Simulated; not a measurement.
Geometry relaxation, with input and output: Ti₂InC (part 1 of 2)

Ti₂InC (8 atoms in the cell), computed with DFT, PBE, plane waves, PAW, no spin polarisation.

The structure derives from a Materials Project entry. Figures and captions count atoms from 1; the log counts them from 0 in places.

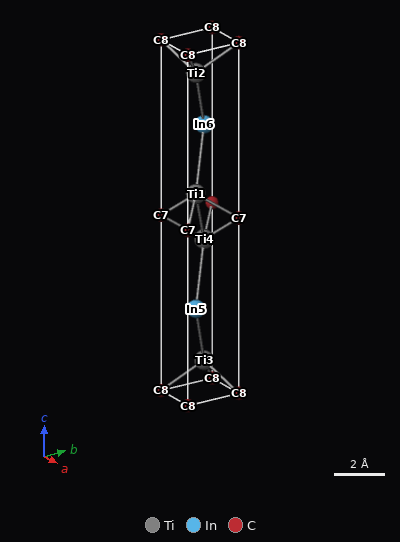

*The starting structure (ball-and-stick view of the cell of the calculation, seen slightly off an axis; atoms are numbered from 1 in the order of the input).*

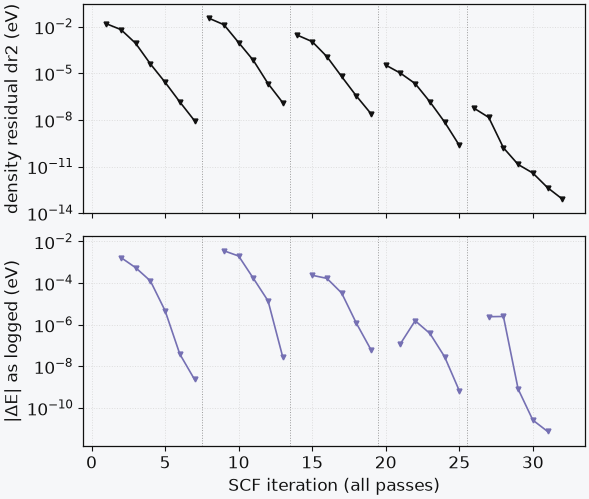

*Convergence of the self-consistent field: density residual dr2 and size of the energy change against the SCF iteration. The dotted lines part the SCF passes of the relaxation: geometry steps, rejected trials and re-solves on a re-selected basis.*

The 5 passes take 6 to 7 iterations each, 32 in all.

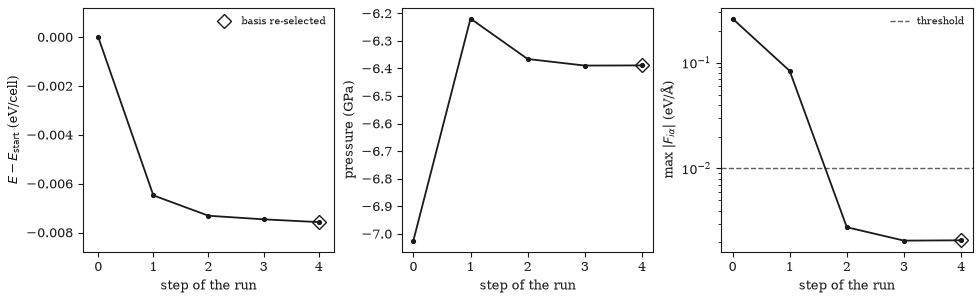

*Progress of the relaxation, step by step (the first geometry is step 0 here and step 1 in the log).*

After 3 geometry steps the energy has fallen by 7.5 meV per cell of the calculation. The largest force component goes from 0.26 to 0.0021 eV/Å. The pressure goes from −7.02 to −6.39 GPa. The largest moves relative to the cell, 0.014 Å, are those of Ti1, Ti2, Ti3 and Ti4. C and In stay in place. Among the contacts that change: Ti1–Ti4 2.908 → 2.889 Å, Ti1–In6 3.117 → 3.131 Å, Ti1–C7 2.163 → 2.156 Å. The space group stays P6_3/mmc (No. 194). A last SCF at the same geometry on a re-selected plane-wave basis shifts the energy by −0.1 meV per cell of the calculation. (Atoms are counted from 1 in the order of the input.)

These pictures come from the run below.

Input file
```yaml
crystal:
  lattice:
    - [3.203462394, 0.0, 0.0]
    - [-1.601731197, 2.7742798133, 0.0]
    - [0.0, 0.0, 14.5233088199]
  atoms:
    - { symbol: Ti, position: [0.6666666667, 0.3333333333, 0.5772517245] }
    - { symbol: Ti, position: [0.6666666667, 0.3333333333, 0.9227482755] }
    - { symbol: Ti, position: [0.3333333333, 0.6666666667, 0.0772517245] }
    - { symbol: Ti, position: [0.3333333333, 0.6666666667, 0.4227482755] }
    - { symbol: In, position: [0.6666666667, 0.3333333333, 0.25] }
    - { symbol: In, position: [0.3333333333, 0.6666666667, 0.75] }
    - { symbol: C, position: [0.0, 0.0, 0.5] }
    - { symbol: C, position: [0.0, 0.0, 0.0] }
basis:
  ecutwfc: 420
kpoints:
  mp_grid: { grid: [6, 6, 1] }
hamiltonian:
  xc: pbe
scf:
  occupations: { method: fermi_dirac, width: 0.15 }
output:
  forces: true
  stress: true
  eigenvalues: true
  write_density: true
  write_potential: true
  elf: true
  volumetric_format: npy
relax:
  adjacent_minimum: "off"
  f_tol: 0.01
  max_steps: 30
  cell: { stress_tol: 0.1, fix: [volume] }
```

Command:
```bash
dft run input.yaml --threads 1 --pin off --max-ram 2560MiB --backend cpu --events-out ev --progress --plain --runs-dir out
```

The program's output
```
band count auto-derived: 51 (N_el = 82.0; filled up to band 41; 50 by the electrons, moments and atoms)
Engine: dft, x86_64-unknown-linux-gnu
Pseudopotentials: kind: paw
Pseudopotential: Ti, paw, valence charge 12, recommended cutoff 420 eV (normal), Ti.paw
Pseudopotential: In, paw, valence charge 13, recommended cutoff 420 eV (normal), In.paw
Pseudopotential: C, paw, valence charge 4, recommended cutoff 420 eV (normal), C.paw
Functional definition: PBE
  parameter kappa = 0.804
  parameter beta = 0.06672455060314922
  exchange = pbe_x(kappa = kappa, mu = beta*pi^2/3)
  correlation = pbe_c(beta = beta)
Crystal: 8 atoms, lattice volume = 129.073 Å³
Basis set: ecut = 420 eV, 2557 PW (Γ), exchange–correlation on 48×48×200 points (8 copies of the dense FFT grid, shifted against one another)
Bands: 51, of which v1, the nominal top of the filled ones, is band 41 counted from 1 (40 counted from 0)
Symmetry: 24 space group operations
Space group: P63/mmc (ITA 194), of the structure as read, at distance tolerance 5.1e-5 Å
k-points: 7 of 36
Non-local potential: Ti, projectors of the file, l = 0: 3, l = 1: 2, l = 2: 3, l = 3: 1
Non-local potential: In, projectors of the file, l = 0: 2, l = 1: 2, l = 2: 2, l = 3: 2
Non-local potential: C, projectors of the file, l = 0: 2, l = 1: 2, l = 2: 1
PAW form: soft (Blöchl's): semilocal exchange-correlation on the pseudo side does not see the compensation charge
PAW one-centre angular grid: Ti, 590 points (default); XC on 64 Gauss nodes
PAW one-centre angular grid: In, 590 points (default); XC on 64 Gauss nodes
PAW one-centre angular grid: C, 110 points (default); XC on 64 Gauss nodes
Initial density: superposition of atomic densities (neutral atoms: chi_scale 0, normalization atom), corrected by the library's trained network
Initial wavefunctions: pseudopotential atomic-orbital guess
Functional: x = pbe(κ = 0.804, μ = 0.2195149727645171), c = pbe(β = 0.06672455060314922)
SCF iter   1: F=—  HF=-21701.704107 eV  |F-HF|=—  |Δ(HF+E_count)|=         —  Δρ=2.35e-3  dr2=1.53e-2  ethr=1.77e-3  ⟨swp⟩=5.9  Hψ=1352  notcnv=0
preconditioner: auto → Kerker (q_TF=auto, 2.530 Å⁻¹)  [metal: Δε(μ)=0.081 eV  Ē_g=9.539 eV  σ=0.150 eV  W_gap=0.13  n_scr=40 (ndim 8)  ℏωp=23.1 eV  f_vac=0.000  D(μ)=3.50/eV (n_scr^D=10)]
SCF iter   2: F=—  HF=-21701.702415 eV  |F-HF|=—  |Δ(HF+E_count)|=   1.69e-3  Δρ=1.23e-3  dr2=6.40e-3  ethr=1.86e-5  ⟨swp⟩=1.1  Hψ=414  notcnv=0
SCF iter   3: F=—  HF=-21701.701867 eV  |F-HF|=—  |Δ(HF+E_count)|=   5.48e-4  Δρ=3.70e-4  dr2=8.35e-4  ethr=7.81e-6  ⟨swp⟩=2.0  Hψ=397  notcnv=0
SCF iter   4: F=—  HF=-21701.701740 eV  |F-HF|=—  |Δ(HF+E_count)|=   1.27e-4  Δρ=1.28e-4  dr2=3.97e-5  ethr=1.02e-6  ⟨swp⟩=2.0  Hψ=436  notcnv=0
SCF iter   5: F=—  HF=-21701.701735 eV  |F-HF|=—  |Δ(HF+E_count)|=   4.68e-6  Δρ=3.88e-5  dr2=2.62e-6  ethr=4.84e-8  ⟨swp⟩=2.0  Hψ=466  notcnv=0
SCF iter   6: F=—  HF=-21701.701735 eV  |F-HF|=—  |Δ(HF+E_count)|=   3.84e-8  Δρ=9.98e-6  dr2=1.43e-7  ethr=3.20e-9  ⟨swp⟩=2.1  Hψ=483  notcnv=0
SCF iter   7: F=-21701.701735 eV  HF=-21701.701735 eV  |F-HF|=2.26e-9  |Δ(HF+E_count)|=   2.32e-9  Δρ=2.52e-6  dr2=8.86e-9  ethr=1.22e-10  ⟨swp⟩=9.6  Hψ=2085  notcnv=0
SCF 1 converged in 7 iterations: F = -21701.701735 eV  dr2 = 8.86e-9
  greatest PAW one-centre occupation: 0.999 electrons in one spin orbital (limit 2), on the Ti atom at site 3 (counted from 0), in its partial waves of l = 0
relax step   1: F+E_penalty+E_count = -21701.70173498 eV  Δ(F+E_penalty+E_count) = +0.000e0 eV  max|allowed force component| = 2.609e-1 eV/Å  Δτ_max = 0.0000 Å  P = -7.025 GPa  Ω = 129.073 Å³  fix = [volume]  reactions: volume -7.025 GPa  (7 SCF iters, dr2 threshold 1.00e-7 eV, accepted)
Initial density: handed on by an earlier stage of this run
Initial wavefunctions: those handed on with the density
iter 1 solved again at ethr=4.39e-5 eV; its pass at ethr=3.10e-3 eV (dr2=3.60e-2 eV) is discarded
SCF iter   1: F=—  HF=-21701.713970 eV  |F-HF|=—  |Δ(HF+E_count)|=         —  Δρ=2.65e-3  dr2=3.38e-2  ethr=4.39e-5  ⟨swp⟩=1.6  Hψ=1258  notcnv=0
preconditioner: auto → Kerker (q_TF=auto, 2.530 Å⁻¹)  [metal: Δε(μ)=0.042 eV  Ē_g=9.500 eV  σ=0.150 eV  W_gap=0.07  n_scr=40 (ndim 8)  ℏωp=23.1 eV  f_vac=0.000  D(μ)=3.61/eV (n_scr^D=10)]
SCF iter   2: F=—  HF=-21701.710401 eV  |F-HF|=—  |Δ(HF+E_count)|=   3.57e-3  Δρ=1.33e-3  dr2=1.32e-2  ethr=4.13e-5  ⟨swp⟩=1.4  Hψ=363  notcnv=0
SCF iter   3: F=—  HF=-21701.708397 eV  |F-HF|=—  |Δ(HF+E_count)|=   2.00e-3  Δρ=3.56e-4  dr2=9.37e-4  ethr=1.62e-5  ⟨swp⟩=2.0  Hψ=414  notcnv=0
SCF iter   4: F=—  HF=-21701.708228 eV  |F-HF|=—  |Δ(HF+E_count)|=   1.69e-4  Δρ=1.43e-4  dr2=6.72e-5  ethr=1.14e-6  ⟨swp⟩=2.0  Hψ=445  notcnv=0
SCF iter   5: F=—  HF=-21701.708214 eV  |F-HF|=—  |Δ(HF+E_count)|=   1.39e-5  Δρ=4.21e-5  dr2=2.14e-6  ethr=8.19e-8  ⟨swp⟩=2.0  Hψ=478  notcnv=0
SCF iter   6: F=-21701.708214 eV  HF=-21701.708214 eV  |F-HF|=4.97e-8  |Δ(HF+E_count)|=   2.75e-8  Δρ=8.37e-6  dr2=1.27e-7  ethr=9.76e-10  ⟨swp⟩=11.4  Hψ=2337  notcnv=0
SCF 2 converged in 6 iterations: F = -21701.708214 eV  dr2 = 1.27e-7
  greatest PAW one-centre occupation: 0.999 electrons in one spin orbital (limit 2), on the Ti atom at site 2 (counted from 0), in its partial waves of l = 0
relax step   2: F+E_penalty+E_count = -21701.70821395 eV  Δ(F+E_penalty+E_count) = -6.479e-3 eV  max|allowed force component| = 8.358e-2 eV/Å  Δτ_max = 0.0177 Å  P = -6.219 GPa  Ω = 129.073 Å³  energy of the carried Pulay correction = +4.654e-16 eV  fix = [volume]  reactions: volume -6.219 GPa  (6 SCF iters, dr2 threshold 8.00e-7 eV, accepted)
iter 1 solved again at ethr=3.47e-6 eV; its pass at ethr=3.10e-3 eV (dr2=2.84e-3 eV) is discarded
SCF iter   1: F=—  HF=-21701.709487 eV  |F-HF|=—  |Δ(HF+E_count)|=         —  Δρ=6.31e-4  dr2=2.79e-3  ethr=3.47e-6  ⟨swp⟩=2.0  Hψ=1557  notcnv=0
preconditioner: auto → Kerker (q_TF=auto, 2.530 Å⁻¹)  [metal: Δε(μ)=0.016 eV  Ē_g=9.529 eV  σ=0.150 eV  W_gap=0.03  n_scr=40 (ndim 8)  ℏωp=23.1 eV  f_vac=0.000  D(μ)=3.52/eV (n_scr^D=10)]
SCF iter   2: F=—  HF=-21701.709250 eV  |F-HF|=—  |Δ(HF+E_count)|=   2.37e-4  Δρ=3.31e-4  dr2=1.08e-3  ethr=3.40e-6  ⟨swp⟩=1.3  Hψ=360  notcnv=0
SCF iter   3: F=—  HF=-21701.709083 eV  |F-HF|=—  |Δ(HF+E_count)|=   1.68e-4  Δρ=1.29e-4  dr2=1.17e-4  ethr=1.32e-6  ⟨swp⟩=2.0  Hψ=384  notcnv=0
SCF iter   4: F=—  HF=-21701.709049 eV  |F-HF|=—  |Δ(HF+E_count)|=   3.34e-5  Δρ=4.57e-5  dr2=6.17e-6  ethr=1.43e-7  ⟨swp⟩=2.0  Hψ=461  notcnv=0
iter 5 did not close the SCF: its close was put off for the readings that it lacked (scf_convergence_deferred on its scf_iter line)
SCF iter   5: F=-21701.709048 eV  HF=-21701.709048 eV  |F-HF|=1.25e-7  |Δ(HF+E_count)|=   1.18e-6  Δρ=1.87e-5  dr2=3.45e-7  ethr=7.53e-9  ⟨swp⟩=2.0  Hψ=456  notcnv=0
SCF iter   6: F=-21701.709048 eV  HF=-21701.709048 eV  |F-HF|=1.27e-8  |Δ(HF+E_count)|=   6.12e-8  Δρ=4.27e-6  dr2=2.47e-8  ethr=4.21e-10  ⟨swp⟩=6.7  Hψ=2271  notcnv=0
SCF 3 converged in 6 iterations: F = -21701.709048 eV  dr2 = 2.47e-8
relax step   3: F+E_penalty+E_count = -21701.70904821 eV  Δ(F+E_penalty+E_count) = -8.343e-4 eV  max|allowed force component| = 2.782e-3 eV/Å  Δτ_max = 0.0033 Å  P = -6.366 GPa  Ω = 129.073 Å³  fix = [volume]  reactions: volume -6.366 GPa  (6 SCF iters, dr2 threshold 4.37e-7 eV, accepted)
iter 1 solved again at ethr=3.99e-8 eV; its pass at ethr=3.10e-3 eV (dr2=3.27e-5 eV) is discarded
SCF iter   1: F=—  HF=-21701.709197 eV  |F-HF|=—  |Δ(HF+E_count)|=         —  Δρ=1.24e-4  dr2=3.33e-5  ethr=3.99e-8  ⟨swp⟩=2.4  Hψ=1524  notcnv=0
preconditioner: auto → Kerker (q_TF=auto, 2.530 Å⁻¹)  [metal: Δε(μ)=0.004 eV  Ē_g=9.515 eV  σ=0.150 eV  W_gap=0.01  n_scr=40 (ndim 8)  ℏωp=23.1 eV  f_vac=0.000  D(μ)=3.55/eV (n_scr^D=10)]
SCF iter   2: F=—  HF=-21701.709197 eV  |F-HF|=—  |Δ(HF+E_count)|=   1.21e-7  Δρ=5.60e-5  dr2=1.01e-5  ethr=3.99e-8  ⟨swp⟩=2.0  Hψ=429  notcnv=0
SCF iter   3: F=—  HF=-21701.709195 eV  |F-HF|=—  |Δ(HF+E_count)|=   1.54e-6  Δρ=1.83e-5  dr2=2.15e-6  ethr=1.23e-8  ⟨swp⟩=1.7  Hψ=375  notcnv=0
SCF iter   4: F=—  HF=-21701.709195 eV  |F-HF|=—  |Δ(HF+E_count)|=   3.78e-7  Δρ=6.10e-6  dr2=1.46e-7  ethr=2.62e-9  ⟨swp⟩=2.0  Hψ=422  notcnv=0
iter 5 did not close the SCF: its close was put off for the readings that it lacked (scf_convergence_deferred on its scf_iter line)
SCF iter   5: F=-21701.709195 eV  HF=-21701.709195 eV  |F-HF|=3.91e-9  |Δ(HF+E_count)|=   2.86e-8  Δρ=2.34e-6  dr2=7.26e-9  ethr=1.78e-10  ⟨swp⟩=2.0  Hψ=459  notcnv=0
SCF iter   6: F=-21701.709195 eV  HF=-21701.709195 eV  |F-HF|=1.31e-10  |Δ(HF+E_count)|=  6.62e-10  Δρ=4.14e-7  dr2=2.31e-10  ethr=8.85e-12  ⟨swp⟩=4.9  Hψ=1911  notcnv=0
SCF 4 converged in 6 iterations: F = -21701.709195 eV  dr2 = 2.31e-10
relax step   4: F+E_penalty+E_count = -21701.70919476 eV  Δ(F+E_penalty+E_count) = -1.466e-4 eV  max|allowed force component| = 2.078e-3 eV/Å  Δτ_max = 0.0004 Å  P = -6.389 GPa  Ω = 129.073 Å³  energy of the carried Pulay correction = +2.737e-17 eV  fix = [volume]  reactions: volume -6.389 GPa  (6 SCF iters, dr2 threshold 1.13e-7 eV, accepted)
Initial wavefunctions: pseudopotential atomic-orbital guess (no wavefunctions were taken with the density)
iter 1 solved again at ethr=1.21e-8 eV; its pass at ethr=3.10e-3 eV (dr2=9.94e-6 eV) is discarded
```

Run time: the PBE fixed-volume relaxation behind this (8 atoms in its input) needed 23 s of wall time on one thread of Intel Xeon at 2.7 GHz, with a peak memory of 0.46 GiB. The host was shared with other jobs. The program was a development build.
